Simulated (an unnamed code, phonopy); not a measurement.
# GaP: pressure against volume, fitted and tested on a withheld row

System: GaP, 1 Ga and 1 P in the cell, space group F-43m. From the study “GaP (F-43m): a volume series of phonon spectra”.

Method: DFT LDA, scalar-relativistic, plane waves, PAW (unnamed code). Settings shared by all rows: cutoff 420 eV. The log warns that the k-mesh is coarse for the response calculation and asks for a check on a denser one.

Results; the value marked ? is withheld:

```csv
volume (Å³/atom),pressure (GPa)
19,2.932
19.294,1.404
19.588,-0.005
19.882,-1.303
20.176,-2.499
20.567,?
```

Q: Choose a law, fit it, and give the withheld pressure (volume = 20.567 Å³/atom).

**Law.** The bulk modulus is B = −dP/d ln V, and it changes with volume, so the pressure is fitted as a parabola in u = ln(V/19.882). In symbols, P = c0 + c1 u + c2 u², with pressure in GPa.

**Fit.** Least squares on 5 rows gives c0 = -1.30461, c1 = -84.2553 and c2 = 200.454.

```
volume (Å³/atom)          u  computed      fit  computed − fit
              19  -0.045376     2.932   2.9313          0.0007
          19.294  -0.030021     1.404   1.4054         -0.0014
          19.588  -0.014898    -0.005  -0.0049         -0.0001
          19.882          0    -1.303  -1.3046          0.0016
          20.176   0.014679    -2.499  -2.4982         -0.0008
```

At V = 19.882, where u = 0, the slope gives B = −dP/d ln V = 84.3 GPa. The fit crosses zero pressure at u = -0.015, V = 19.59 Å³/atom.

**Prediction.** At volume = 20.567 Å³/atom, u = 0.033873, so the law predicts -3.9286 GPa. The computed value is -3.947 GPa, 0.0184 below the prediction (0.5 % of it). The row lies beyond the fitted rows, so this is an extrapolation. The miss is 17 times the rms residual of the fit, 0.0011.

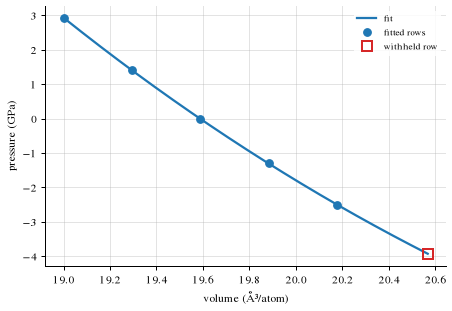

The rows, the fitted law and the withheld row.

Measured cost of this study's runs, whether or not they are used above (unnamed code, LDA, GaP, 2 atoms, cutoff 420 eV), all on 4 threads of Intel Xeon Platinum 8488C (Sapphire Rapids), shared host:

| run | k-mesh | q-mesh | runs | wall time |
| --- | --- | --- | --- | --- |
| SCF | 6×6×6 | – | 1 | 0.35 s |
| cell relaxation | 8×8×8 | – | 2 | 0.99 to 3.4 s each |
| DFPT phonons | 8×8×8 | 4×4×4 | 6 | 44 to 48 s each |
| SCF | 8×8×8 | – | 5 | 0.44 to 0.47 s each |

[Logs are printed without paths, hosts, clocks, repeated set-up lines and the standing remarks that a program may print on its own settings, such as how far it seeks lower states.]

[Hosts, paths, dates, database ids (printed as entryN), source tags and the programs' standing remarks are cut or masked in the printed files.]

[A step with changed settings may run another functional than the one named; its input shows which.]
